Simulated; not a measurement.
# Ba: convergence with the k mesh

Aim: hold Ba and all else fixed and vary the k mesh, to see how far energy and properties move.

Method: DFT LDA, with the methods named in each step.

## 1. The starting structure

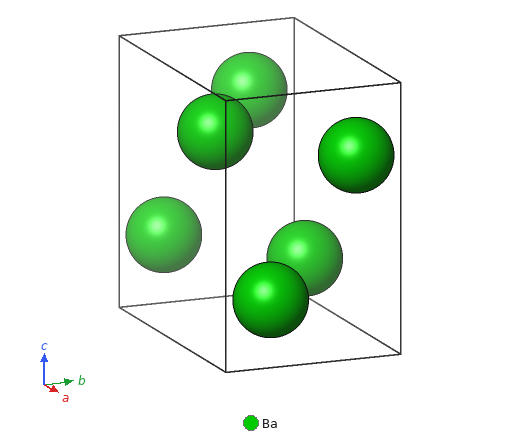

The starting structure, seen slightly off an axis (barium green). The cell drawn here is the conventional one.

As a file:

```xyz
2
Lattice="3.6325 -2.4543 0.0000 3.6325 2.4543 0.0000 0.0000 0.0000 7.2781" Properties=species:S:1:pos:R:3 pbc="T T T"
Ba    3.6325   -1.1984    1.8195
Ba    3.6325    1.1984    5.4586
```

Structure from a Materials Project entry, not relaxed further.

Atoms are numbered in the order of the input: Ba1, Ba2.

## 2. With k mesh [3, 3, 2]

Input file input.yaml:

```yaml
crystal:
  lattice:
    - [3.632532, -2.454345, 0.0]
    - [3.632532, 2.454345, 0.0]
    - [0.0, 0.0, 7.278134]
  atoms:
    - { symbol: Ba, position: [0.74413, 0.25587, 0.25] }
    - { symbol: Ba, position: [0.25587, 0.74413, 0.75] }
kpoints:
  mp_grid: { grid: [3, 3, 2] }
scf:
  occupations: { method: fermi_dirac, width: 0.05 }
hamiltonian:
  xc: lda
  pseudopotentials: { kind: all_electron, lapw: { basis_error: 0.001 } }
output:
  forces: true
  stress: true
  eigenvalues: true
```

Run with:

```bash
dft run input.yaml --threads 1 --pin off --max-ram 2048MiB --backend cpu --events-out ev --progress --plain --runs-dir out
```

What it wrote, cut to the lines that bear on the results:

```text
LAPW: plane waves up to 4.395 Å⁻¹, error target 1.0e-3 eV per atom; small_component_spin mean_spin; Ba in spheres of 2.179 Å, 20 of its electrons in bands, Dirac shells []
[...]
Pseudopotentials: kind: all_electron
Pseudopotential: Ba, LAPW, valence charge 20, Koelling and Harmon's equation, gaussian nucleus
Functional definition: SPW92
[...]
Crystal: 2 atoms, lattice volume = 129.776 Å³
Basis set: ecut = 73.60398099421414 eV, 185 PW (Γ), exchange–correlation at level 2
Bands: 24, of which v1, the nominal top of the filled ones, is band 20 counted from 1 (19 counted from 0)
Symmetry: 8 space group operations
Space group: Cmcm (ITA 63), of the structure as read, at distance tolerance 5.1e-5 Å
k-points: 8 of 18
[...]
SCF iter   1: F=—  HF=-442404.781227 eV  |F-HF|=—  |Δ(HF+E_count)|=         —  Δρ=1.50e-3  dr2=3.75e-3  ethr=9.31e-6  ⟨swp⟩=6.5  Hψ=1464  notcnv=0
[...]
SCF iter   8: F=-442404.781400 eV  HF=-442404.781401 eV  |F-HF|=3.60e-8  |Δ(HF+E_count)|=   2.44e-8  Δρ=2.20e-6  dr2=1.17e-8  ethr=3.15e-10  ⟨swp⟩=2.0  Hψ=633  notcnv=0
[...]
SCF converged after 8 iterations
Free energy (F): -442404.781400 eV
[...]
E sigma→0 (E₀):  -442404.758475 eV
Entropy (-TS):   -0.045850 eV (-22.925 meV/atom)
Fermi energy:    7.284700 eV
[...]
--- Forces (eV/Å), atoms counted from 1 ---
  atom   1  Ba     0.00000000    -0.03145896     0.00000000
  atom   2  Ba     0.00000000     0.03145896     0.00000000
[...]
--- Stress (GPa, compression-positive) ---
       -1.974744       0.000000       0.000000
        0.000000      -1.207606       0.000000
        0.000000       0.000000      -1.612256
  P = ⅓ Tr σ = -1.5982 GPa (-15.982 kbar)
--- Band table (eV; the first three rows and the last of 8) ---
  k-point 0: bands = ["-77.4995", "-77.4995", "-77.4966", "-77.4965", "-77.4958", "-77.4958", "-77.4957", "-77.4957", "-77.4912", "-77.4912", "-21.7646", "-21.7278", "-7.0963", "-6.7903", "-6.6690", "-6.6642", "-6.6641", "-6.6571", "4.4307", "6.2603", "8.0282", "8.2925", "8.7378", "9.0105"]
[...]
```

Wall time 3.5 s (1 thread of Arm Neoverse N1, shared host); peak memory 0.26 GiB.

Result: pressure -1.60 GPa; no gap; largest force 0.031 eV/Å.

## 3. With k mesh [3, 3, 2], PAW files

Edit input.yaml of step 2 so:

```diff
@@ -14,3 +14,3 @@
   xc: lda
-  pseudopotentials: { kind: all_electron, lapw: { basis_error: 0.001 } }
+  pseudopotentials: { kind: paw }
 output:
@@ -19 +19,6 @@
   eigenvalues: true
+  efg: { contact_densities: true }
+  write_density: true
+  write_potential: true
+  elf: true
+  volumetric_format: npy
```

Run with:

```bash
dft run input.yaml --threads 1 --pin off --max-ram 2048MiB --backend cpu --events-out ev --progress --plain --runs-dir out
```

What it wrote, cut to the lines that bear on the results:

```text
Ba: output.efg is read without spin–orbit coupling, which moves field gradients at and beside such atoms by some per cent and up to a factor of two; PAW files take it under magnetization.noncollinear and magnetization.spin_orbit
[...]
Pseudopotentials: kind: paw
Pseudopotential: Ba, paw, valence charge 10, recommended cutoff 420 eV (normal)
[... 1 set-up line as earlier in the session ...]
[...]
Crystal: 2 atoms, lattice volume = 129.776 Å³
Basis set: ecut = 420 eV, 2541 PW (Γ)
Bands: 14, of which v1, the nominal top of the filled ones, is band 10 counted from 1 (9 counted from 0)
[... 2 set-up lines as earlier in the session ...]
k-points: 8 of 18
[...]
SCF iter   1: F=—  HF=-11558.935567 eV  |F-HF|=—  |Δ(HF+E_count)|=         —  Δρ=3.01e-3  dr2=7.36e-3  ethr=1.77e-3  ⟨swp⟩=6.5  Hψ=760  notcnv=0
[...]
--- Forces (eV/Å), atoms counted from 1 ---
  atom   1  Ba     0.00000000    -0.03149007     0.00000000
  atom   2  Ba     0.00000000     0.03149007     0.00000000
[...]
--- Stress (GPa, compression-positive) ---
       -1.975546       0.000000       0.000000
        0.000000      -1.208529       0.000000
        0.000000       0.000000      -1.612615
  P = ⅓ Tr σ = -1.5989 GPa (-15.989 kbar)
--- PAW observables at the nuclei: V_zz in 10²¹ V/m², potentials from the cell's mean, atoms counted from 1 ---
  atom   1  Ba V_zz =    -1.808039   η = 0.8200   by run symmetry: allowed
            electrostatic potential = -9618.646446 V   contact ρ = 2057545.573528 e/Å³
  atom   2  Ba V_zz =    -1.808039   η = 0.8200   by run symmetry: allowed
            electrostatic potential = -9618.646446 V   contact ρ = 2057545.573528 e/Å³
--- Band table (eV; the first three rows and the last of 8) ---
  k-point 0: bands = ["-23.5564", "-23.5195", "-8.8861", "-8.5801", "-8.4589", "-8.4540", "-8.4540", "-8.4470", "2.6416", "4.4713", "6.2393", "6.5033", "6.9489", "7.2216"]
[...]
```

It took 5 s on 1 thread of Arm Neoverse N1, shared host; peak memory 0.43 GiB.

In short: pressure -1.60 GPa; no gap; largest force 0.031 eV/Å; Vzz Ba1 -1.81 (η = 0.82) (10²¹ V/m²).

## 4. With k mesh [5, 5, 3]

Input file input.yaml:

```yaml
crystal:
  lattice:
    - [3.632532, -2.454345, 0.0]
    - [3.632532, 2.454345, 0.0]
    - [0.0, 0.0, 7.278134]
  atoms:
    - { symbol: Ba, position: [0.74413, 0.25587, 0.25] }
    - { symbol: Ba, position: [0.25587, 0.74413, 0.75] }
kpoints:
  mp_grid: { grid: [5, 5, 3] }
scf:
  occupations: { method: fermi_dirac, width: 0.05 }
hamiltonian:
  xc: lda
  pseudopotentials: { kind: all_electron, lapw: { basis_error: 0.001 } }
output:
  forces: true
  stress: true
  eigenvalues: true
```

Run with:

```bash
dft run input.yaml --threads 1 --pin off --max-ram 2048MiB --backend cpu --events-out ev --progress --plain --runs-dir out
```

What it wrote, cut to the lines that bear on the results:

```text
LAPW: plane waves up to 4.395 Å⁻¹, error target 1.0e-3 eV per atom; small_component_spin mean_spin; Ba in spheres of 2.179 Å, 20 of its electrons in bands, Dirac shells []
[...]
[... 3 set-up lines as earlier in the session ...]
[...]
Crystal: 2 atoms, lattice volume = 129.776 Å³
Basis set: ecut = 73.60398099421414 eV, 185 PW (Γ), exchange–correlation at level 2
Bands: 24, of which v1, the nominal top of the filled ones, is band 20 counted from 1 (19 counted from 0)
[... 2 set-up lines as earlier in the session ...]
k-points: 18 of 75
[...]
SCF iter   1: F=—  HF=-442404.909468 eV  |F-HF|=—  |Δ(HF+E_count)|=         —  Δρ=1.82e-3  dr2=6.20e-3  ethr=1.57e-5  ⟨swp⟩=6.1  Hψ=3248  notcnv=0
[...]
SCF iter   8: F=-442404.911857 eV  HF=-442404.911857 eV  |F-HF|=3.91e-8  |Δ(HF+E_count)|=   1.36e-7  Δρ=3.36e-6  dr2=1.99e-8  ethr=4.27e-10  ⟨swp⟩=2.1  Hψ=1419  notcnv=0
[...]
SCF converged after 8 iterations
Free energy (F): -442404.911857 eV
[...]
E sigma→0 (E₀):  -442404.902513 eV
Entropy (-TS):   -0.018689 eV (-9.344 meV/atom)
Fermi energy:    7.185354 eV
[...]
--- Forces (eV/Å), atoms counted from 1 ---
  atom   1  Ba     0.00000000    -0.03416093     0.00000000
  atom   2  Ba     0.00000000     0.03416093     0.00000000
[...]
--- Stress (GPa, compression-positive) ---
       -1.620318       0.000000       0.000000
        0.000000      -1.409898       0.000000
        0.000000       0.000000      -1.507675
  P = ⅓ Tr σ = -1.5126 GPa (-15.126 kbar)
--- Band table (eV; the first three rows and the last of 18) ---
[... band rows left out ...]
[...]
```

Run time: 6.1 s. Hardware: 1 thread of Arm Neoverse N1, shared host; peak memory 0.27 GiB.

In short: pressure -1.51 GPa; no gap; largest force 0.034 eV/Å.

## 5. With k mesh [5, 5, 3], PAW files

Edit input.yaml of step 4 so:

```diff
@@ -14,3 +14,3 @@
   xc: lda
-  pseudopotentials: { kind: all_electron, lapw: { basis_error: 0.001 } }
+  pseudopotentials: { kind: paw }
 output:
@@ -19 +19,2 @@
   eigenvalues: true
+  efg: { contact_densities: true }
```

Run with:

```bash
dft run input.yaml --threads 1 --pin off --max-ram 2048MiB --backend cpu --events-out ev --progress --plain --runs-dir out
```

What it wrote, cut to the lines that bear on the results:

```text
Ba: output.efg is read without spin–orbit coupling, which moves field gradients at and beside such atoms by some per cent and up to a factor of two; PAW files take it under magnetization.noncollinear and magnetization.spin_orbit
[...]
[... 3 set-up lines as earlier in the session ...]
[...]
Crystal: 2 atoms, lattice volume = 129.776 Å³
Basis set: ecut = 420 eV, 2541 PW (Γ)
Bands: 14, of which v1, the nominal top of the filled ones, is band 10 counted from 1 (9 counted from 0)
[... 2 set-up lines as earlier in the session ...]
k-points: 18 of 75
[...]
SCF iter   1: F=—  HF=-11559.066781 eV  |F-HF|=—  |Δ(HF+E_count)|=         —  Δρ=3.06e-3  dr2=6.25e-3  ethr=1.77e-3  ⟨swp⟩=6.7  Hψ=1721  notcnv=0
[...]
--- Forces (eV/Å), atoms counted from 1 ---
  atom   1  Ba     0.00000000    -0.03419019     0.00000000
  atom   2  Ba     0.00000000     0.03419019     0.00000000
[...]
--- Stress (GPa, compression-positive) ---
       -1.621070       0.000000       0.000000
        0.000000      -1.410674       0.000000
        0.000000       0.000000      -1.508242
  P = ⅓ Tr σ = -1.5133 GPa (-15.133 kbar)
--- PAW observables at the nuclei: V_zz in 10²¹ V/m², potentials from the cell's mean, atoms counted from 1 ---
  atom   1  Ba V_zz =    -0.264482   η = 0.2253   by run symmetry: allowed
            electrostatic potential = -9618.633061 V   contact ρ = 2057548.265657 e/Å³
  atom   2  Ba V_zz =    -0.264482   η = 0.2253   by run symmetry: allowed
            electrostatic potential = -9618.633061 V   contact ρ = 2057548.265657 e/Å³
--- Band table (eV; the first three rows and the last of 18) ---
  k-point 0: bands = ["-23.5822", "-23.5454", "-8.9067", "-8.6053", "-8.4808", "-8.4796", "-8.4778", "-8.4708", "2.6387", "4.4652", "6.2297", "6.5002", "6.9397", "7.2100"]
[...]
```

Wall time 6.2 s (1 thread of Arm Neoverse N1, shared host); peak memory 0.44 GiB.

Read from it: pressure -1.51 GPa; no gap; largest force 0.034 eV/Å; Vzz Ba1 -0.26 (η = 0.23) (10²¹ V/m²).

## 6. With k mesh [8, 8, 4]

Edit input.yaml of step 5 so:

```diff
@@ -9,3 +9,3 @@
 kpoints:
-  mp_grid: { grid: [5, 5, 3] }
+  mp_grid: { grid: [8, 8, 4] }
 scf:
@@ -14,3 +14,3 @@
   xc: lda
-  pseudopotentials: { kind: paw }
+  pseudopotentials: { kind: all_electron, lapw: { basis_error: 0.001 } }
 output:
@@ -19,2 +19 @@
   eigenvalues: true
-  efg: { contact_densities: true }
```

Run with:

```bash
dft run input.yaml --threads 1 --pin off --max-ram 2048MiB --backend cpu --events-out ev --progress --plain --runs-dir out
```

What it wrote, cut to the lines that bear on the results:

```text
LAPW: plane waves up to 4.395 Å⁻¹, error target 1.0e-3 eV per atom; small_component_spin mean_spin; Ba in spheres of 2.179 Å, 20 of its electrons in bands, Dirac shells []
[...]
[... 3 set-up lines as earlier in the session ...]
[...]
Crystal: 2 atoms, lattice volume = 129.776 Å³
Basis set: ecut = 73.60398099421414 eV, 185 PW (Γ), exchange–correlation at level 2
Bands: 24, of which v1, the nominal top of the filled ones, is band 20 counted from 1 (19 counted from 0)
[... 2 set-up lines as earlier in the session ...]
k-points: 63 of 256
[...]
SCF iter   1: F=—  HF=-442404.903232 eV  |F-HF|=—  |Δ(HF+E_count)|=         —  Δρ=1.83e-3  dr2=6.25e-3  ethr=1.58e-5  ⟨swp⟩=6.1  Hψ=11424  notcnv=0
[...]
SCF iter   8: F=-442404.905844 eV  HF=-442404.905844 eV  |F-HF|=4.20e-8  |Δ(HF+E_count)|=   8.60e-8  Δρ=2.87e-6  dr2=1.38e-8  ethr=3.48e-10  ⟨swp⟩=2.1  Hψ=4970  notcnv=0
[...]
SCF converged after 8 iterations
Free energy (F): -442404.905844 eV
[...]
E sigma→0 (E₀):  -442404.897019 eV
Entropy (-TS):   -0.017650 eV (-8.825 meV/atom)
Fermi energy:    7.171159 eV
[...]
--- Forces (eV/Å), atoms counted from 1 ---
  atom   1  Ba     0.00000000    -0.03616817     0.00000000
  atom   2  Ba     0.00000000     0.03616817     0.00000000
[...]
--- Stress (GPa, compression-positive) ---
       -1.537557       0.000000       0.000000
        0.000000      -1.330266       0.000000
        0.000000       0.000000      -1.526087
  P = ⅓ Tr σ = -1.4646 GPa (-14.646 kbar)
--- Band table (eV; the first three rows and the last of 63) ---
[... band rows left out ...]
[...]
```

Run time: 18 s. Hardware: 1 thread of Arm Neoverse N1, shared host; peak memory 0.32 GiB.

Result: pressure -1.46 GPa; no gap; largest force 0.036 eV/Å.

## 7. With k mesh [8, 8, 4], PAW files

Edit input.yaml of step 6 so:

```diff
@@ -14,3 +14,3 @@
   xc: lda
-  pseudopotentials: { kind: all_electron, lapw: { basis_error: 0.001 } }
+  pseudopotentials: { kind: paw }
 output:
@@ -19 +19,2 @@
   eigenvalues: true
+  efg: { contact_densities: true }
```

Run with:

```bash
dft run input.yaml --threads 1 --pin off --max-ram 2048MiB --backend cpu --events-out ev --progress --plain --runs-dir out
```

What it wrote, cut to the lines that bear on the results:

```text
Ba: output.efg is read without spin–orbit coupling, which moves field gradients at and beside such atoms by some per cent and up to a factor of two; PAW files take it under magnetization.noncollinear and magnetization.spin_orbit
[...]
[... 3 set-up lines as earlier in the session ...]
[...]
Crystal: 2 atoms, lattice volume = 129.776 Å³
Basis set: ecut = 420 eV, 2541 PW (Γ)
Bands: 14, of which v1, the nominal top of the filled ones, is band 10 counted from 1 (9 counted from 0)
[... 2 set-up lines as earlier in the session ...]
k-points: 63 of 256
[...]
SCF iter   1: F=—  HF=-11559.060859 eV  |F-HF|=—  |Δ(HF+E_count)|=         —  Δρ=3.08e-3  dr2=6.36e-3  ethr=1.77e-3  ⟨swp⟩=6.7  Hψ=6003  notcnv=0
[...]
--- Forces (eV/Å), atoms counted from 1 ---
  atom   1  Ba     0.00000000    -0.03620053     0.00000000
  atom   2  Ba     0.00000000     0.03620053     0.00000000
[...]
--- Stress (GPa, compression-positive) ---
       -1.538276       0.000000       0.000000
        0.000000      -1.331003       0.000000
        0.000000       0.000000      -1.526794
  P = ⅓ Tr σ = -1.4654 GPa (-14.654 kbar)
--- PAW observables at the nuclei: V_zz in 10²¹ V/m², potentials from the cell's mean, atoms counted from 1 ---
  atom   1  Ba V_zz =    +0.212800   η = 0.7666   by run symmetry: allowed
            electrostatic potential = -9618.634652 V   contact ρ = 2057548.266064 e/Å³
  atom   2  Ba V_zz =    +0.212800   η = 0.7666   by run symmetry: allowed
            electrostatic potential = -9618.634652 V   contact ρ = 2057548.266064 e/Å³
--- Band table (eV; the first three rows and the last of 63) ---
  k-point 0: bands = ["-23.5835", "-23.5467", "-8.9075", "-8.6041", "-8.4820", "-8.4817", "-8.4784", "-8.4750", "2.6384", "4.4657", "6.2279", "6.4994", "6.9380", "7.2081"]
[...]
```

Wall time 15 s (1 thread of Arm Neoverse N1, shared host); peak memory 0.5 GiB.

This run gives: pressure -1.47 GPa; no gap; largest force 0.036 eV/Å; Vzz Ba1 0.21 (η = 0.77) (10²¹ V/m²).

## 8. With k mesh [14, 14, 8]

Edit input.yaml of step 7 so:

```diff
@@ -9,3 +9,3 @@
 kpoints:
-  mp_grid: { grid: [8, 8, 4] }
+  mp_grid: { grid: [14, 14, 8] }
 scf:
@@ -14,3 +14,3 @@
   xc: lda
-  pseudopotentials: { kind: paw }
+  pseudopotentials: { kind: all_electron, lapw: { basis_error: 0.001 } }
 output:
@@ -19,2 +19 @@
   eigenvalues: true
-  efg: { contact_densities: true }
```

Run with:

```bash
dft run input.yaml --threads 1 --pin off --max-ram 2048MiB --backend cpu --events-out ev --progress --plain --runs-dir out
```

What it wrote, cut to the lines that bear on the results:

```text
LAPW: plane waves up to 4.395 Å⁻¹, error target 1.0e-3 eV per atom; small_component_spin mean_spin; Ba in spheres of 2.179 Å, 20 of its electrons in bands, Dirac shells []
[...]
[... 3 set-up lines as earlier in the session ...]
[...]
Crystal: 2 atoms, lattice volume = 129.776 Å³
Basis set: ecut = 73.60398099421414 eV, 185 PW (Γ), exchange–correlation at level 2
Bands: 24, of which v1, the nominal top of the filled ones, is band 20 counted from 1 (19 counted from 0)
[... 2 set-up lines as earlier in the session ...]
k-points: 285 of 1568
[...]
SCF iter   1: F=—  HF=-442404.899039 eV  |F-HF|=—  |Δ(HF+E_count)|=         —  Δρ=1.82e-3  dr2=6.21e-3  ethr=1.57e-5  ⟨swp⟩=5.9  Hψ=51632  notcnv=0
[...]
SCF iter   8: F=-442404.901630 eV  HF=-442404.901630 eV  |F-HF|=3.96e-8  |Δ(HF+E_count)|=   7.45e-8  Δρ=2.77e-6  dr2=1.31e-8  ethr=3.41e-10  ⟨swp⟩=2.0  Hψ=22440  notcnv=0
[...]
SCF converged after 8 iterations
Free energy (F): -442404.901630 eV
[...]
E sigma→0 (E₀):  -442404.891309 eV
Entropy (-TS):   -0.020640 eV (-10.320 meV/atom)
Fermi energy:    7.168065 eV
[...]
--- Forces (eV/Å), atoms counted from 1 ---
  atom   1  Ba     0.00000000    -0.03590806     0.00000000
  atom   2  Ba     0.00000000     0.03590806     0.00000000
[...]
--- Stress (GPa, compression-positive) ---
       -1.504262       0.000000       0.000000
        0.000000      -1.335492       0.000000
        0.000000       0.000000      -1.537504
  P = ⅓ Tr σ = -1.4591 GPa (-14.591 kbar)
--- Band table (eV; the first three rows and the last of 285) ---
[... band rows left out ...]
[...]
```

Run time: 78 s. Hardware: 1 thread of Arm Neoverse N1, shared host; peak memory 0.59 GiB.

This run gives: pressure -1.46 GPa; no gap; largest force 0.036 eV/Å.

## 9. With k mesh [14, 14, 8], PAW files

Edit input.yaml of step 8 so:

```diff
@@ -14,3 +14,3 @@
   xc: lda
-  pseudopotentials: { kind: all_electron, lapw: { basis_error: 0.001 } }
+  pseudopotentials: { kind: paw }
 output:
@@ -19 +19,2 @@
   eigenvalues: true
+  efg: { contact_densities: true }
```

Run with:

```bash
dft run input.yaml --threads 1 --pin off --max-ram 2048MiB --backend cpu --events-out ev --progress --plain --runs-dir out
```

What it wrote, cut to the lines that bear on the results:

```text
Ba: output.efg is read without spin–orbit coupling, which moves field gradients at and beside such atoms by some per cent and up to a factor of two; PAW files take it under magnetization.noncollinear and magnetization.spin_orbit
[...]
[... 3 set-up lines as earlier in the session ...]
[...]
Crystal: 2 atoms, lattice volume = 129.776 Å³
Basis set: ecut = 420 eV, 2541 PW (Γ)
Bands: 14, of which v1, the nominal top of the filled ones, is band 10 counted from 1 (9 counted from 0)
[... 2 set-up lines as earlier in the session ...]
k-points: 285 of 1568
[...]
SCF iter   1: F=—  HF=-11559.056730 eV  |F-HF|=—  |Δ(HF+E_count)|=         —  Δρ=3.07e-3  dr2=6.30e-3  ethr=1.77e-3  ⟨swp⟩=6.7  Hψ=27256  notcnv=0
[...]
--- Forces (eV/Å), atoms counted from 1 ---
  atom   1  Ba     0.00000000    -0.03594052     0.00000000
  atom   2  Ba     0.00000000     0.03594052     0.00000000
[...]
--- Stress (GPa, compression-positive) ---
       -1.504980       0.000000       0.000000
        0.000000      -1.336216       0.000000
        0.000000       0.000000      -1.538236
  P = ⅓ Tr σ = -1.4598 GPa (-14.598 kbar)
--- PAW observables at the nuclei: V_zz in 10²¹ V/m², potentials from the cell's mean, atoms counted from 1 ---
  atom   1  Ba V_zz =    +0.043745   η = 0.8173   by run symmetry: allowed
            electrostatic potential = -9618.635193 V   contact ρ = 2057548.171101 e/Å³
  atom   2  Ba V_zz =    +0.043745   η = 0.8173   by run symmetry: allowed
            electrostatic potential = -9618.635193 V   contact ρ = 2057548.171101 e/Å³
--- Band table (eV; the first three rows and the last of 285) ---
  k-point 0: bands = ["-23.5830", "-23.5463", "-8.9073", "-8.6046", "-8.4815", "-8.4806", "-8.4788", "-8.4736", "2.6384", "4.4654", "6.2282", "6.4996", "6.9385", "7.2085"]
[...]
```

It took 63 s on 1 thread of Arm Neoverse N1, shared host; peak memory 0.76 GiB.

Result: pressure -1.46 GPa; no gap; largest force 0.036 eV/Å; Vzz Ba1 0.04 (η = 0.82) (10²¹ V/m²).

## 10. The sweep in one table

| k mesh | energy from the last row of the method (meV/atom) | pressure (GPa) | largest force (eV/Å) | Vzz Ba1 (10²¹ V/m²) | SCF cycles, all passes | time |
| --- | --- | --- | --- | --- | --- | --- |
| 3×3×2, LAPW | 66.42 | -1.60 | 0.031 | – | 8 | 3.5 s |
| 3×3×2, PAW | 66.43 | -1.60 | 0.031 | -1.81 | 6 | 5 s |
| 5×5×3, LAPW | -5.60 | -1.51 | 0.034 | – | 8 | 6.1 s |
| 5×5×3, PAW | -5.59 | -1.51 | 0.034 | -0.26 | 6 | 6.2 s |
| 8×8×4, LAPW | -2.85 | -1.46 | 0.036 | – | 8 | 18 s |
| 8×8×4, PAW | -2.85 | -1.47 | 0.036 | 0.21 | 6 | 15 s |
| 14×14×8, LAPW | 0.00 | -1.46 | 0.036 | – | 8 | 78 s |
| 14×14×8, PAW | 0.00 | -1.46 | 0.036 | 0.04 | 6 | 63 s |

Energies are those extrapolated to zero smearing.

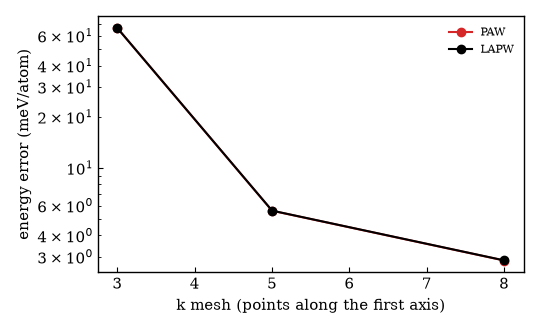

Distance in energy from the tightest run; runs within 0.002 meV/atom of it aren't drawn.

## 11. What came out

```
                              quantity                       value
energy error of the loosest run (LAPW)               66.4 meV/atom
                within 1 meV/atom from  no run before the tightest
    pressure, lowest to highest (LAPW)          -1.60 to -1.46 GPa
```

In words: At the loosest setting in the table the energy misses the tightest run by 66.4 meV/atom; even the run before the tightest is more than 1 meV/atom away, so the sweep hasn't shown convergence. Without a gap the Fermi surface must be resolved, so the energy converges slowly and unevenly with the mesh. The pressure spans 0.14 GPa (LAPW). The tightest run took 78 s against 3.5 s for the loosest. Spin-orbit coupling is left out, though the cell holds Ba; in elements this heavy it can shift bands and gaps by tenths of an eV.
